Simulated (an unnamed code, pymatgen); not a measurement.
# The cell of ThGa₂ by five functionals, against the measured one

ThGa₂, tetragonal, space group I4₁/amd (No. 141), a = 4.247 Å and c = 14.701 Å, as measured (Journal of the Less-Common Metals 104, 15 (1984)). The cell and the atoms were relaxed at zero pressure with five functionals in the unnamed code.

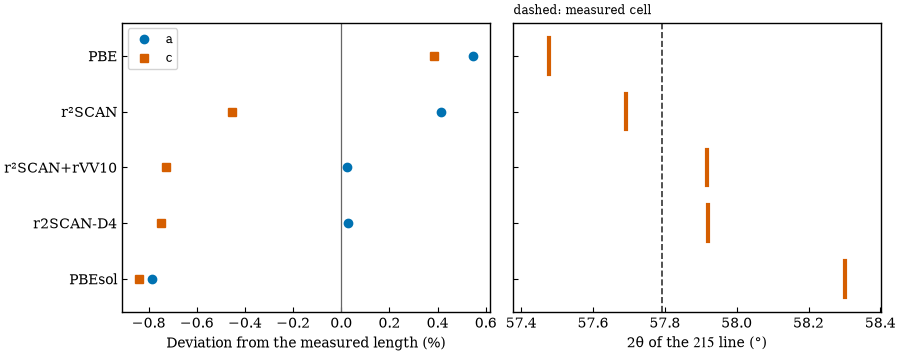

r²SCAN comes closest to the measured volume (+0.4 %); PBEsol gives the smallest cell (−2.4 %) and PBE the largest (+1.5 %). The dispersion correction in r²SCAN+rVV10 makes the cell's volume 1.1 % smaller than with r²SCAN alone. In a powder pattern that matters: with Cu Kα radiation (1.5418 Å) the (215) line stands at 57.79° for the measured cell and between 57.48° and 58.30° for the computed ones. The computed cells leave out thermal expansion and zero-point motion, which usually make a real cell slightly larger; the temperature of the measurement isn't recorded.

| functional | a (Å) | c (Å) | volume (%) |
| --- | --- | --- | --- |
| measured | 4.247 | 14.701 |  |
| PBEsol | 4.214 | 14.577 | −2.4 |
| r2SCAN-D4 | 4.248 | 14.591 | −0.7 |
| r²SCAN+rVV10 | 4.248 | 14.594 | −0.7 |
| r²SCAN | 4.265 | 14.634 | +0.4 |
| PBE | 4.270 | 14.758 | +1.5 |

What the underlying runs cost (ThGa2), all on 2 threads of Intel Xeon Platinum 8375C at 2.90GHz (Ice Lake), shared host:

| program | run | level | atoms | k-mesh | cutoff | wall time |
| --- | --- | --- | --- | --- | --- | --- |
| pymatgen | X-ray powder pattern | – | – | – | – | 2.4 s |
| unnamed code | cell relaxation | PBEsol | 6 | 11×11×11 | 420 eV | 1.8 min |
| unnamed code | cell relaxation | r2SCAN | 6 | 11×11×11 | 500 eV | 3 min |
| unnamed code | cell relaxation | r2SCAN-D4 | 6 | 11×11×11 | 500 eV | 2.4 min |
| unnamed code | cell relaxation | r2SCAN+rVV10 | 6 | 11×11×11 | 500 eV | 2.8 min |
| unnamed code | cell relaxation | PBE | 6 | 11×11×11 | 420 eV | 77 s |
